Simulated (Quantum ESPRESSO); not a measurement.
# MgNi3C (Pm-3m): phonons by level of theory, part 3 of 4

Wanted: the same phonon run on MgNi3C (Pm-3m) at several levels.

Quantum ESPRESSO 7.5; DFT LDA, scalar-relativistic, plane waves, PseudoDojo norm-conserving pseudopotentials.

So far. Step 6 (Modes with the sum rule): The rule also moves an optical mode by 0.3 cm⁻¹. Step 9 (Zone-centre response, PBE, PseudoDojo NC): The acoustic modes at Γ come out as far as 29.8 cm⁻¹ from zero, where they should vanish, a sizeable error of basis and grid.

### Step 10. Modes with the sum rule, PBE, PseudoDojo NC

Level of this step: DFT PBE, scalar-relativistic, plane waves, PseudoDojo norm-conserving pseudopotentials (Quantum ESPRESSO).

dynmat.in

```
&INPUT
  fildyn = 'g.dyn'
  asr    = 'simple'
  fileig = 'dynmat.eig'
/
```

Started as:

```bash
> dynmat.x -in dynmat.in > dynmat.out
```

What it wrote:

```text
[banners, grids, parts of the stress and lines that vanish by symmetry left out]
[banner, memory and clock lines left out]
Program DYNMAT v.7.5

     Reading Dynamical Matrix from file g.dyn
     ...Force constants read
     ...epsilon and Z* not read (not found on file)
     A direction for q was not specified:TO-LO splitting will be absent

     Polarizability (A^3 units)
     multiply by 1.000000 for Clausius-Mossotti correction
         0.000000    0.000000    0.000000
         0.000000    0.000000    0.000000
         0.000000    0.000000    0.000000

     IR activities are in (D/A)^2/amu units

# mode   [cm-1]    [THz]      IR
    1     -0.00   -0.0000    0.0000
    2     -0.00   -0.0000    0.0000
[...]
14    565.02   16.9388    0.0000
   15    565.02   16.9388    0.0000

[end of the log left out, with the tail of the file of modes that dynmat.x writes under the same name]
```

It took 0.46 s on 1 thread of Arm Neoverse V1, shared host.

Read from the output:

```
lowest optical zone-centre mode : 142.5 cm⁻¹
```

Unit eigenvectors of the mass-weighted matrix after the sum rule; no LO-TO term. Modes at Γ, with each element's share of the kinetic energy:

```csv
mode,frequency (cm⁻¹),symmetry,Mg %,Ni %,C %
1,0.0,acoustic,11,83,6
2,0.0,acoustic,11,83,6
3,0.0,acoustic,11,83,6
4,142.5,T1u,9,78,14
5,142.5,T1u,9,78,14
6,142.5,T1u,9,78,14
7,171.4,T2u,0,100,0
8,171.4,T2u,0,100,0
9,171.4,T2u,0,100,0
10,276.8,T1u,80,20,0
11,276.8,T1u,80,20,0
12,276.8,T1u,80,20,0
13,565.0,T1u,0,19,81
14,565.0,T1u,0,19,81
15,565.0,T1u,0,19,81
```

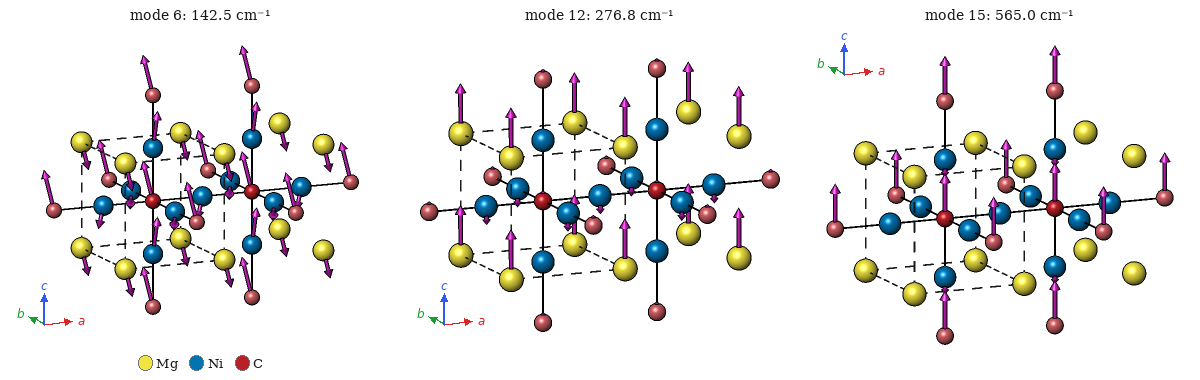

Displacement patterns of modes 6, 12 and 15 at Γ; arrows are exaggerated. 2×1×1 cells are drawn. Some periodic images of atoms are drawn too.

With PBE and PseudoDojo NC the highest optical mode lies at 565 cm⁻¹, -10.3 % from the first level, in a cell 7.0 % larger.

### Step 11. A frozen mode, PBE, PseudoDojo NC

The atoms are moved along one mode, by 0.015 Å at most in any Cartesian component, and the restoring forces give its frequency without the response code: a check of the response kernel of this functional.

frozen.in

```
&CONTROL
  calculation = 'scf'
  prefix      = 'x'
  outdir      = './tmp'
  pseudo_dir  = './pseudo'
  tprnfor     = .true.
/
&SYSTEM
  ibrav       = 1
  celldm(1)   = 7.21777903
  nat         = 5
  ntyp        = 3
  ecutwfc     = 98.0
  occupations = 'smearing'
  smearing    = 'mv'
  degauss     = 0.02
/
&ELECTRONS
  conv_thr         = 1.0d-11
  mixing_beta      = 0.7
  electron_maxstep = 100
/
ATOMIC_SPECIES
 Mg     24.3050  Mg.upf
 Ni     58.6934  Ni.upf
 C      12.0110  C.upf
ATOMIC_POSITIONS crystal
 Mg     0.000000000   0.000000000  -0.000053825
 Ni     0.000000000   0.500000000   0.500044137
 Ni     0.500000000   0.000000000   0.500044137
 Ni     0.500000000   0.500000000  -0.000869678
 C      0.500000000   0.500000000   0.503927232
K_POINTS automatic
 8 8 8 0 0 0
```

Started as:

```bash
> OMP_NUM_THREADS=1 mpirun -n 4 pw.x -nk 4 -in frozen.in > frozen.out
```

What it wrote:

```text
[banners, grids, parts of the stress and lines that vanish by symmetry left out]
[banner, memory and clock lines left out]
Program PWSCF v.7.5

     G-vector sticks info

     bravais-lattice index     =            1
     lattice parameter (alat)  =       7.2178  a.u.
     unit-cell volume          =     376.0198 (a.u.)^3
     number of atoms/cell      =            5
     number of atomic types    =            3
     number of electrons       =        68.00
     number of Kohn-Sham states=           41
     kinetic-energy cutoff     =      98.0000  Ry
     charge density cutoff     =     392.0000  Ry
     scf convergence threshold =      1.0E-11
     mixing beta               =       0.7000
     number of iterations used =            8  plain     mixing
     Exchange-correlation= PBE
                           (   1   4   3   4   0   0   0)

     celldm(1)=   7.217779  celldm(2)=   0.000000  celldm(3)=   0.000000
     celldm(4)=   0.000000  celldm(5)=   0.000000  celldm(6)=   0.000000

     crystal axes: (cart. coord. in units of alat)
               a(1) = (   1.000000   0.000000   0.000000 )
               a(2) = (   0.000000   1.000000   0.000000 )
               a(3) = (   0.000000   0.000000   1.000000 )

     reciprocal axes: (cart. coord. in units 2 pi/alat)
               b(1) = (  1.000000  0.000000  0.000000 )
               b(2) = (  0.000000  1.000000  0.000000 )
               b(3) = (  0.000000  0.000000  1.000000 )

     PseudoPot. # 1 for Mg read from file:
     ./pseudo/Mg.upf
     Pseudo is Norm-conserving, Zval = 10.0
     Using radial grid of 1510 points,  4 beta functions with:
                l(1) =   0
                l(2) =   0
                l(3) =   1
                l(4) =   1

     PseudoPot. # 2 for Ni read from file:
     ./pseudo/Ni.upf
     Pseudo is Norm-conserving + core correction, Zval = 18.0
     Using radial grid of 1372 points,  6 beta functions with:
                l(1) =   0
                l(2) =   0
                l(3) =   1
                l(4) =   1
                l(5) =   2
                l(6) =   2

     PseudoPot. # 3 for C  read from file:
     ./pseudo/C.upf
     Pseudo is Norm-conserving + core correction, Zval =  4.0
     Using radial grid of 1248 points,  4 beta functions with:
                l(1) =   0
                l(2) =   0
                l(3) =   1
                l(4) =   1

     atomic species   valence    mass     pseudopotential
     Mg               10.00    24.30500     Mg( 1.00)
     Ni               18.00    58.69340     Ni( 1.00)
     C                 4.00    12.01100     C ( 1.00)

      8 Sym. Ops. (no inversion) found

   Cartesian axes

     site n.     atom                  positions (alat units)
         1        Mg     tau(   1) = (   0.0000000   0.0000000  -0.0000538  )
         2        Ni     tau(   2) = (   0.0000000   0.5000000   0.5000441  )
         3        Ni     tau(   3) = (   0.5000000   0.0000000   0.5000441  )
         4        Ni     tau(   4) = (   0.5000000   0.5000000  -0.0008697  )
         5        C      tau(   5) = (   0.5000000   0.5000000   0.5039272  )

     number of k points=    75  Marzari-Vanderbilt smearing, width (Ry)=  0.0200
                       cart. coord. in units 2pi/alat
        k(    1) = (   0.0000000   0.0000000   0.0000000), wk =   0.0039062
        k(    2) = (   0.0000000   0.0000000   0.1250000), wk =   0.0078125
        k(    3) = (   0.0000000   0.0000000   0.2500000), wk =   0.0078125
        [... further k-points left out ...]

     Dense  grid:    49317 G-vectors     FFT dimensions: (  45,  45,  45)

     Initial potential from superposition of free atoms

     starting charge      67.9985, renormalised to      68.0000
     Starting wfcs are   39 randomized atomic wfcs +    2 random wfcs

     per-process dynamical memory:   110.4 Mb

     Self-consistent Calculation

     iteration #  1     ecut=    98.00 Ry     beta= 0.70
     Davidson diagonalization with overlap
     ethr =  1.00E-02,  avg # of iterations =  3.0

     Threshold (ethr) on eigenvalues was too large:
     Diagonalizing with lowered threshold

     Davidson diagonalization with overlap
     ethr =  7.88E-04,  avg # of iterations =  1.0

     total energy              =   -1137.36079575 Ry
     estimated scf accuracy    <       0.52250841 Ry

     iteration #  2     ecut=    98.00 Ry     beta= 0.70
     Davidson diagonalization with overlap
     ethr =  7.68E-04,  avg # of iterations =  2.7

     total energy              =   -1137.40048784 Ry
     estimated scf accuracy    <       1.26875013 Ry

     iteration #  3     ecut=    98.00 Ry     beta= 0.70
     Davidson diagonalization with overlap
     ethr =  7.68E-04,  avg # of iterations =  2.2

     total energy              =   -1137.61149153 Ry
     estimated scf accuracy    <       0.09653523 Ry

     iteration #  4     ecut=    98.00 Ry     beta= 0.70
     Davidson diagonalization with overlap
     ethr =  1.42E-04,  avg # of iterations =  2.1

     total energy              =   -1137.62933068 Ry
     estimated scf accuracy    <       0.00222283 Ry

     iteration #  5     ecut=    98.00 Ry     beta= 0.70
     Davidson diagonalization with overlap
     ethr =  3.27E-06,  avg # of iterations =  3.6

     total energy              =   -1137.62793944 Ry
     estimated scf accuracy    <       0.03367533 Ry

     iteration #  6     ecut=    98.00 Ry     beta= 0.70
     Davidson diagonalization with overlap
     ethr =  3.27E-06,  avg # of iterations =  2.2

     total energy              =   -1137.62982166 Ry
     estimated scf accuracy    <       0.00014665 Ry

     iteration #  7     ecut=    98.00 Ry     beta= 0.70
     Davidson diagonalization with overlap
     ethr =  2.16E-07,  avg # of iterations =  1.2

     total energy              =   -1137.62983309 Ry
     estimated scf accuracy    <       0.00000194 Ry

     iteration #  8     ecut=    98.00 Ry     beta= 0.70
     Davidson diagonalization with overlap
     ethr =  2.86E-09,  avg # of iterations =  2.1

     total energy              =   -1137.62983346 Ry
     estimated scf accuracy    <       0.00000007 Ry

     iteration #  9     ecut=    98.00 Ry     beta= 0.70
     Davidson diagonalization with overlap
     ethr =  1.07E-10,  avg # of iterations =  2.2

     total energy              =   -1137.62983347 Ry
     estimated scf accuracy    <          7.3E-09 Ry

     iteration # 10     ecut=    98.00 Ry     beta= 0.70
     Davidson diagonalization with overlap
     ethr =  1.08E-11,  avg # of iterations =  2.0

     total energy              =   -1137.62983347 Ry
     estimated scf accuracy    <          3.5E-10 Ry

     iteration # 11     ecut=    98.00 Ry     beta= 0.70
     Davidson diagonalization with overlap
     ethr =  5.09E-13,  avg # of iterations =  2.1

     total energy              =   -1137.62983347 Ry
     estimated scf accuracy    <          2.3E-11 Ry

     iteration # 12     ecut=    98.00 Ry     beta= 0.70
     Davidson diagonalization with overlap
     ethr =  1.00E-13,  avg # of iterations =  2.0

     End of self-consistent calculation

          k = 0.0000 0.0000 0.0000 (  6187 PWs)   bands (ev):

   -88.6913 -88.6803 -88.6797 -60.5258 -49.4803 -49.4786 -49.4786 -48.8719
   -48.8719 -48.8716 -48.8650 -48.8650 -48.8647 -27.3159 -27.3159 -27.3158
     1.1274   8.3850  11.1737  11.1737  11.2057  11.3072  11.3417  11.3417
    11.6031  11.6035  12.9460  12.9476  13.2413  13.2418  13.2418  13.8634
    13.8634  13.8641  14.1266  17.7389  19.5729  19.5844  19.8327  19.8327
    19.8450

          k = 0.0000 0.0000 0.1250 (  6159 PWs)   bands (ev):

   -88.6909 -88.6807 -88.6797 -60.5258 -49.4801 -49.4785 -49.4785 -48.8719
   -48.8717 -48.8717 -48.8653 -48.8653 -48.8647 -27.3162 -27.3159 -27.3159
     1.2230   8.4313  10.5539  10.8741  10.8741  11.3328  11.5855  11.5855
    11.6411  11.6966  12.9469  13.1422  13.2137  13.2501  13.2501  13.8642
    13.9662  13.9662  14.0750  17.8577  18.8781  19.6453  19.9081  19.9081
    20.9416

     [... levels at further k-points left out ...]

     the Fermi energy is    14.6337 ev

!    total energy              =   -1137.62983347 Ry
     estimated scf accuracy    <          7.1E-12 Ry
     smearing contrib. (-TS)   =      -0.00176048 Ry
     internal energy E=F+TS    =   -1137.62807299 Ry

     The total energy is F=E-TS. E is the sum of the following terms:
     one-electron contribution =    -668.76069760 Ry
     hartree contribution      =     366.34565393 Ry
     xc contribution           =    -148.84089175 Ry
     ewald contribution        =    -686.37213757 Ry

     convergence has been achieved in  12 iterations

     Forces acting on atoms (cartesian axes, Ry/au):

     atom    1 type  1   force =     0.00000000    0.00000000    0.00023407
     atom    2 type  2   force =     0.00000000    0.00000000   -0.00045398
     atom    3 type  2   force =     0.00000000    0.00000000   -0.00045398
     atom    4 type  2   force =     0.00000000    0.00000000    0.00892027
     atom    5 type  3   force =     0.00000000    0.00000000   -0.00824637

     Total force =     0.012167     Total SCF correction =     0.000009

     XML data file, charge density, pseudopotentials, collected wavefunctions
```

Run time: 87 s. Hardware: 4 MPI ranks.

Numbers from this step:

| Quantity | Value |
| --- | --- |
| frequency from the forces | 565.7 cm⁻¹ |
| frequency from linear response | 565 cm⁻¹ |

The forces give 565.7 cm⁻¹ against 565.0 cm⁻¹ from linear response after the sum rule.

### Step 12. A frozen mode, PBE, PseudoDojo NC

The atoms are moved along one mode, by 0.015 Å at most in any Cartesian component, and the restoring forces give its frequency without the response code: a check of the response kernel of this functional.

frozen.in, as its differences from that of step 11:

```diff
@@ -27,7 +27,7 @@
 ATOMIC_POSITIONS crystal
- Mg     0.000000000   0.000000000  -0.000053825
- Ni     0.000000000   0.500000000   0.500044137
- Ni     0.500000000   0.000000000   0.500044137
- Ni     0.500000000   0.500000000  -0.000869678
- C      0.500000000   0.500000000   0.503927232
+ Mg    -0.002231234  -0.001620102   0.000000000
+ Ni     0.003514344   0.498768279   0.500000000
+ Ni     0.498303400   0.002550570   0.500000000
+ Ni     0.498303400   0.498768279   0.000000000
+ C      0.503927232   0.502850772   0.500000000
 K_POINTS automatic
```

What it wrote:

```text
[banners, grids, parts of the stress and lines that vanish by symmetry left out]
[banner, memory and clock lines left out]
Program PWSCF v.7.5

[...]
kinetic-energy cutoff     =      98.0000  Ry
     charge density cutoff     =     392.0000  Ry
     scf convergence threshold =      1.0E-11
[...]
Exchange-correlation= PBE
                           (   1   4   3   4   0   0   0)
[...]
2 Sym. Ops. (no inversion) found
[...]
number of k points=   170  Marzari-Vanderbilt smearing, width (Ry)=  0.0200
[...]
End of self-consistent calculation
[...]
the Fermi energy is    14.6336 ev
!    total energy              =   -1137.62989149 Ry
[...]
convergence has been achieved in  14 iterations
[...]
atom    1 type  1   force =     0.00078572    0.00057156    0.00000000
     atom    2 type  2   force =    -0.00234114    0.00077373    0.00000000
     atom    3 type  2   force =     0.00106461   -0.00169952    0.00000000
     atom    4 type  2   force =     0.00106139    0.00076905    0.00000000
     atom    5 type  3   force =    -0.00057059   -0.00041482    0.00000000
     Total force =     0.003642     Total SCF correction =     0.000004

     XML data file, charge density, pseudopotentials, collected wavefunctions
```

Run time: 3.7 min. Hardware: 4 MPI ranks; 15 min of CPU time.

This step gave:

* frequency from the forces: 145.5 cm⁻¹
* frequency from linear response: 142.5 cm⁻¹

The forces give 145.5 cm⁻¹ against 142.5 cm⁻¹ from linear response after the sum rule and 145.0 cm⁻¹ before it; forces and raw response share the error of the grid, so this doesn't settle which value is nearer the converged one.

### Step 13. Relaxing the cell and atoms, PBEsol, PseudoDojo NC

The potential files change with the level, under the same file names as before.

This step: DFT PBEsol, scalar-relativistic, plane waves, PseudoDojo norm-conserving pseudopotentials (Quantum ESPRESSO 7.5).

relax.in

```
&CONTROL
  calculation   = 'vc-relax'
  prefix        = 'x'
  outdir        = './tmp'
  pseudo_dir    = './pseudo'
  tprnfor       = .true.
  tstress       = .true.
  forc_conv_thr = 2.0d-05
  etot_conv_thr = 1.0d-07
  nstep         = 40
/
&SYSTEM
  ibrav       = 1
  celldm(1)   = 7.05670379
  nat         = 5
  ntyp        = 3
  ecutwfc     = 118
  occupations = 'smearing'
  smearing    = 'mv'
  degauss     = 0.02
/
&ELECTRONS
  conv_thr         = 1.0d-11
  mixing_beta      = 0.7
  electron_maxstep = 100
/
&IONS
/
&CELL
  press_conv_thr = 0.2
/
ATOMIC_SPECIES
 Mg     24.3050  Mg.upf
 Ni     58.6934  Ni.upf
 C      12.0110  C.upf
ATOMIC_POSITIONS crystal
 Mg     0.000000000   0.000000000   0.000000000
 Ni     0.000000000   0.500000000   0.500000000
 Ni     0.500000000   0.000000000   0.500000000
 Ni     0.500000000   0.500000000   0.000000000
 C      0.500000000   0.500000000   0.500000000
K_POINTS automatic
 6 6 6 0 0 0
```

Started as:

```bash
> OMP_NUM_THREADS=1 mpirun -n 4 pw.x -nk 4 -in relax.in > relax.out
```

What it wrote:

```text
[banners, grids, parts of the stress and lines that vanish by symmetry left out]
[banner, memory and clock lines left out]
Program PWSCF v.7.5

[...]
kinetic-energy cutoff     =     118.0000  Ry
     charge density cutoff     =     472.0000  Ry
     scf convergence threshold =      1.0E-11
[...]
energy convergence thresh.=      1.0E-07
     force convergence thresh. =      2.0E-05
     press convergence thresh. =      2.0E-01
     Exchange-correlation= PBESOL
                           (   1   4  10   8   0   0   0)
[...]
48 Sym. Ops., with inversion, found
[...]
number of k points=    20  Marzari-Vanderbilt smearing, width (Ry)=  0.0200
[...]
End of self-consistent calculation
[...]
the Fermi energy is    15.7820 ev
!    total energy              =   -1136.58497949 Ry
[...]
(   1   4  10   8   0   0   0)
[...]
48 Sym. Ops., with inversion, found
[...]
number of k points=    20  Marzari-Vanderbilt smearing, width (Ry)=  0.0200
[...]
End of self-consistent calculation
[...]
the Fermi energy is    15.1671 ev
!    total energy              =   -1136.58735334 Ry
[...]
convergence has been achieved in  11 iterations
[...]
atom    1 type  1   force =     0.00000000    0.00000000    0.00000000
     atom    2 type  2   force =     0.00000000    0.00000000    0.00000000
     atom    3 type  2   force =     0.00000000    0.00000000    0.00000000
     atom    4 type  2   force =     0.00000000    0.00000000    0.00000000
     atom    5 type  3   force =     0.00000000    0.00000000    0.00000000
     Total force =     0.000000     Total SCF correction =     0.000000
[...]
total   stress  (Ry/bohr**3)                   (kbar)     P=        0.02
[...]
XML data file, charge density, pseudopotentials, collected wavefunctions
```

It took 2.2 min on 4 MPI ranks.

Relaxation path:

```csv
step,energy less that of the first step (eV),largest force (eV/Å),pressure (GPa),volume (Å³)
1,0.0000,0.0000,6.42,52.07
2,-0.0320,0.0000,-0.28,53.80
3,-0.0321,0.0000,-0.02,53.72
4,-0.0321,0.0000,0.00,53.72
5,-0.0323,0.0000,0.00,53.72
```

```csv
"conventional cell, symmetrised",before,after,change
a (Å),3.734,3.773,+1.0 %
b (Å),3.734,3.773,+1.0 %
c (Å),3.734,3.773,+1.0 %
volume (Å³/atom),10.41,10.74,+3.2 %
```

The relaxed structure:

```cif
data_structure
_symmetry_space_group_name_H-M 'P 1'
_symmetry_Int_Tables_number 1
_cell_length_a 3.7732
_cell_length_b 3.7732
_cell_length_c 3.7732
_cell_angle_alpha 90.000
_cell_angle_beta 90.000
_cell_angle_gamma 90.000
_cell_volume 53.72
loop_
_atom_site_label
_atom_site_type_symbol
_atom_site_fract_x
_atom_site_fract_y
_atom_site_fract_z
_atom_site_occupancy
Mg1 Mg 0.00000 0.00000 0.00000 1
Ni2 Ni 0.00000 0.50000 0.50000 1
Ni3 Ni 0.50000 0.00000 0.50000 1
Ni4 Ni 0.50000 0.50000 0.00000 1
C5 C 0.50000 0.50000 0.50000 1
```

Read from the output:

```
volume per atom : 10.74 Å³
pressure        : 0.002 GPa
```

The volume changes by +3.2 % from the cell with which this run began.

### Step 14. Ground state, PBEsol, PseudoDojo NC

scf.in

```
&CONTROL
  calculation = 'scf'
  prefix      = 'x'
  outdir      = './tmp'
  pseudo_dir  = './pseudo'
  tprnfor     = .true.
  tstress     = .true.
/
&SYSTEM
  ibrav       = 1
  celldm(1)   = 7.13032168
  nat         = 5
  ntyp        = 3
  ecutwfc     = 98.0
  occupations = 'smearing'
  smearing    = 'mv'
  degauss     = 0.02
/
&ELECTRONS
  conv_thr         = 1.0d-12
  mixing_beta      = 0.7
  electron_maxstep = 100
/
ATOMIC_SPECIES
 Mg     24.3050  Mg.upf
 Ni     58.6934  Ni.upf
 C      12.0110  C.upf
ATOMIC_POSITIONS crystal
 Mg     0.000000000   0.000000000   0.000000000
 Ni     0.000000000   0.500000000   0.500000000
 Ni     0.500000000   0.000000000   0.500000000
 Ni     0.500000000   0.500000000   0.000000000
 C      0.500000000   0.500000000   0.500000000
K_POINTS automatic
 8 8 8 0 0 0
```

Started as:

```bash
> OMP_NUM_THREADS=1 mpirun -n 4 pw.x -nk 4 -in scf.in > scf.out
```

What it wrote:

```text
[banners, grids, parts of the stress and lines that vanish by symmetry left out]
[banner, memory and clock lines left out]
Program PWSCF v.7.5

[...]
kinetic-energy cutoff     =      98.0000  Ry
     charge density cutoff     =     392.0000  Ry
     scf convergence threshold =      1.0E-12
[...]
Exchange-correlation= PBESOL
                           (   1   4  10   8   0   0   0)
[...]
48 Sym. Ops., with inversion, found
[...]
number of k points=    35  Marzari-Vanderbilt smearing, width (Ry)=  0.0200
[...]
End of self-consistent calculation
[...]
the Fermi energy is    15.1844 ev
!    total energy              =   -1136.58676468 Ry
[...]
convergence has been achieved in  11 iterations
[...]
atom    1 type  1   force =     0.00000000    0.00000000    0.00000000
     atom    2 type  2   force =     0.00000000    0.00000000    0.00000000
     atom    3 type  2   force =     0.00000000    0.00000000    0.00000000
     atom    4 type  2   force =     0.00000000    0.00000000    0.00000000
     atom    5 type  3   force =     0.00000000    0.00000000    0.00000000
     Total force =     0.000000     Total SCF correction =     0.000000
[...]
total   stress  (Ry/bohr**3)                   (kbar)     P=        0.77
[...]
XML data file, charge density, pseudopotentials, collected wavefunctions
```

It took 40 s on 4 MPI ranks.

Read from the output:

```yaml
pressure: 0.077 GPa
```

(Part 3 of 4 ends here.)

[Host names and launcher messages were left out of these logs when they were recorded.]

[Logs are printed without paths, hosts, clocks, repeated set-up lines and the standing remarks that a program may print on its own settings, such as how far it seeks lower states.]

[Hosts, paths, dates, database ids (printed as entryN), source tags and the programs' standing remarks are cut or masked in the printed files.]
